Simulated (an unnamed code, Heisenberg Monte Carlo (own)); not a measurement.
**From J_ij to an ordering temperature, by hand: FeO**

The couplings of FeO come from one DFT run. What ordering temperature do they give in mean field, and can the program's values be reproduced by hand?

Calculated with the unnamed code; PBEsol with U = 4.5 eV on Fe d; plane-wave spin-polarised DFT, collinear, default PAW files, exchange couplings from one run's states.

In doubt: warnings of the run leave room for a lower electronic state (unnamed code), so energies may not be the lowest and differences between runs may mislead.

## Step 1: The starting structure

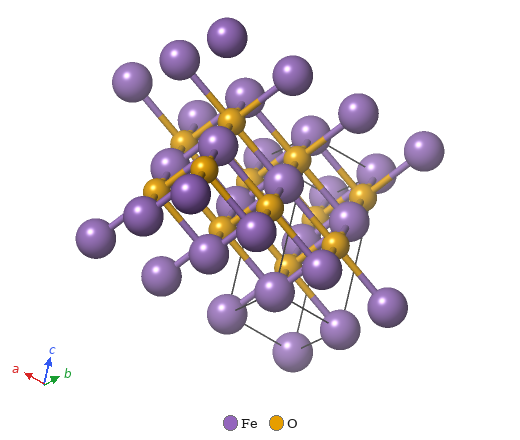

Start, viewed from a free direction; iron purple, oxygen orange. 3×2×1 cells are drawn. Bonds to atoms that aren't drawn are left out. Some periodic images of atoms are drawn too.

As a file:

```cif
data_structure
_symmetry_space_group_name_H-M 'P 1'
_symmetry_Int_Tables_number 1
_cell_length_a 3.0780
_cell_length_b 3.0780
_cell_length_c 5.2563
_cell_angle_alpha 102.666
_cell_angle_beta 102.666
_cell_angle_gamma 62.732
_cell_volume 42.78
loop_
_atom_site_label
_atom_site_type_symbol
_atom_site_fract_x
_atom_site_fract_y
_atom_site_fract_z
_atom_site_occupancy
Fe1 Fe 0.50000 0.50000 0.50000 1
Fe2 Fe 0.00000 0.00000 0.00000 1
O3 O 0.75000 0.75000 0.25000 1
O4 O 0.25000 0.25000 0.75000 1
```

## Step 2: Given

Contents of input.yaml:

```yaml
crystal:
  lattice:
    - [2.6281662533, -1.6021035014, 0.0]
    - [2.6281662533, 1.6021035014, 0.0]
    - [-1.3498295265, 0.0, 5.080058609]
  atoms:
    - { symbol: Fe, position: [0.5, 0.5, 0.5], spin: 3.4 }
    - { symbol: Fe, position: [0.0, 0.0, 0.0], spin: -3.4 }
    - { symbol: O, position: [0.75, 0.75, 0.25] }
    - { symbol: O, position: [0.25, 0.25, 0.75] }
magnetization:
  spin_polarized: true
kpoints:
  mp_grid: { grid: [8, 8, 6] }
  band_path:
    path:
      - [0.0, 0.0, 0.0]
      - [-0.3494589233, 0.3494589233, 0.0]
      - [-0.6505410767, -0.3494589233, 0.0]
      - [-0.5, -0.5, 0.0]
      - [0.0, 0.0, 0.0]
      - [-0.5, -0.5, 0.5]
      - [-0.6760821879, -0.3239178121, 0.5]
    npoints: 11
hamiltonian:
  xc: pbesol
  hubbard:
    sites: [{ species: Fe, l: d, u_eff: 4.5, starting_ns: occupation_matrices }]
scf:
  occupations: { method: fermi_dirac, width: 0.1 }
  lower_state_search: "off"
output:
  write_bands: true
  eigenstates:
    nscf_kmesh: { grid: [8, 8, 6] }
    top_band: c33
    exchange_couplings: { magnetic: [{ species: Fe }] }
checkpoint:
  read: ground.run
```

The run is started by

```bash
$ dft run input.yaml --threads 2 --pin off --max-ram 5120MiB --backend cpu --events-out ev --progress --plain --runs-dir out
```

Numbers of over 12 decimals in the logs are rounded to 6 here.

The log of the run:

```text
[...]
k-point 1 ↑: bands = [... 18 lower, 9.9016, 10.6822, 10.8652, 11.2955, 13.8735, 15.2864, 15.3679, 16.0715, ... 5 higher]
  k-point 2 ↑: bands = [... 18 lower, 9.5872, 11.0318, 11.1656, 11.2883, 14.7632, 15.2477, 15.3449, 15.9325, ... 5 higher]
  k-point 113 ↓: bands = [... 18 lower, 8.9579, 10.5985, 10.6221, 10.8375, 15.7203, 16.0577, 16.0871, 16.9279, ... 5 higher]
Occupation matrices written to <dir>
[key lines of the parts left out:]
SCF converged after 15 iterations
Magnetization: -0.0000 μB (22.0000 up, 22.0000 down)
Free energy (F): -10015.077464 eV
Fermi energy:    12.742877 eV
```

It took 8.1 min on 2 threads of Arm Neoverse V2, shared host; peak memory 1.1 GiB; 16 min of CPU time.

This run about the antiferromagnetic state, at constrained moments, gave the couplings below. The convention is E = −Σ J_ij e_i·e_j over ordered pairs of unit vectors, so every pair counts twice and J > 0 favours parallel moments. The Fe atoms that carry the moments see the same couplings, so one of them stands for all; s is +1 for neighbours whose moment is parallel in this state and −1 for opposed ones.

```csv
distance (Å),neighbours z,s,J (meV)
3.08,4,+1,-1.68
3.08,4,-1,-1.86
3.20,2,-1,-0.145
3.20,2,+1,0.0674
4.17,2,-1,-4.74
4.53,4,-1,-3.74
5.26,4,+1,-0.0164
5.26,4,-1,-0.0243
5.48,8,-1,-0.0089
5.48,8,+1,-0.00545
6.16,4,+1,-0.0927
6.16,4,+1,-0.0849
```

Shells beyond 6.16 Å are left out: from this cut on the running sum stays, over the next shells, within 2.5 % of the sum out to 10.0 Å, so closeness to the program's value is partly built in; the exercise shows the formula.

## Step 3: The molecular field

Replace the neighbours of one spin by their thermal mean, ⟨e_j⟩ = s_j m ẑ. Since each pair enters the energy twice, the spin feels E = −h e_z with h = 2 J₀ m and J₀ = Σ z s J. A classical unit vector in this field has m = L(h/k_BT), and the Langevin function starts as L(x) ≈ x/3. A solution with m ≠ 0 first appears where 2 J₀/(3 k_BT) = 1.

| distance (Å) | z × s × J | term (meV) | running J₀ (meV) | 2 J₀/3k_B (K) |
| --- | --- | --- | --- | --- |
| 3.08 | 4 × (+1) × (-1.68) | -6.72 | -6.72 | -52.0 |
| 3.08 | 4 × (-1) × (-1.86) | 7.44 | 0.720 | 5.57 |
| 3.20 | 2 × (-1) × (-0.145) | 0.29 | 1.01 | 7.81 |
| 3.20 | 2 × (+1) × (0.0674) | 0.135 | 1.14 | 8.86 |
| 4.17 | 2 × (-1) × (-4.74) | 9.48 | 10.6 | 82.2 |
| 4.53 | 4 × (-1) × (-3.74) | 15.0 | 25.6 | 198 |
| 5.26 | 4 × (+1) × (-0.0164) | -0.0656 | 25.5 | 197 |
| 5.26 | 4 × (-1) × (-0.0243) | 0.0972 | 25.6 | 198 |
| 5.48 | 8 × (-1) × (-0.0089) | 0.0712 | 25.7 | 199 |
| 5.48 | 8 × (+1) × (-0.00545) | -0.0436 | 25.6 | 198 |
| 6.16 | 4 × (+1) × (-0.0927) | -0.371 | 25.3 | 196 |
| 6.16 | 4 × (+1) × (-0.0849) | -0.340 | 24.9 | 193 |

With k_B = 0.08617 meV/K: T = 2 × 24.93 / (3 × 0.08617) = 193 K. The program, summing all shells, gives 192 K.

## Step 4: A check against total energies

The energy of a collinear order is −Σ z s J a spin, with the signs s of that order. Summed by program over every pair out to 10.0 Å, against the free energies of self-consistent runs at a smearing of 0.1 eV (meV a magnetic atom, above «antiferro +−»; q in fractions of the reciprocal vectors of the smallest cell):

| typed order | from the couplings | self-consistent | largest moment (μB) |
| --- | --- | --- | --- |
| antiferro q=(1/2,1/2,1/2) +−+− | 18.6 | 19.3 | 3.39 |
| ferro ++ | 66.0 | 65.5 | 3.42 |

## Step 5: Outcome

| Quantity | Value |
| --- | --- |
| J₀ from the table | 24.9 meV |
| mean-field temperature by hand | 193 K |
| mean-field temperature of the program | 192 K |

**Reading.** The table gives J₀ = 24.9 meV and a mean-field temperature of 193 K, 0.62 % from the program's value. Summed by distance, the neighbours at 4.53 Å support the order most, with 15.0 meV. The negative terms, 5 of 12, work against the order and lower J₀ by 7.54 meV together. The couplings miss the energies of the other orders by up to 3 %; leaving out the last 1 Å of pairs moves the sums by up to 0.291 meV. Fluctuations lower the estimate: 138 K by Tyablikov, 132 K by Monte Carlo (own code), smoothed heat-capacity peak and 145 K by its susceptibility peak, against 192 K in mean field.

What this leaves open: This exercise is set only for crystals whose listed pairs give the program's mean-field value within 4 %, so that agreement is no test of the method. Temperatures are for classical spins of fixed length. The cell is a computed entry of a database, at its computed volume; whether it is the phase that this substance takes at low temperature was not checked, so the results belong to this structure alone. The program's own search for lower states was off in the run that this rests on.

[Logs and program files are shortened in this print: banners, set-up blocks, solver, clock and traceback lines can be left out without a mark of their own.]

[Logs are printed without paths, hosts, clocks, repeated set-up lines and the standing remarks that a program may print on its own settings, such as how far it seeks lower states.]

[Hosts, paths, dates, database ids (printed as entryN), source tags and the programs' standing remarks are cut or masked in the printed files.]

[Where a cell is said to come from a database of computed structures, the database is the Materials Project.]
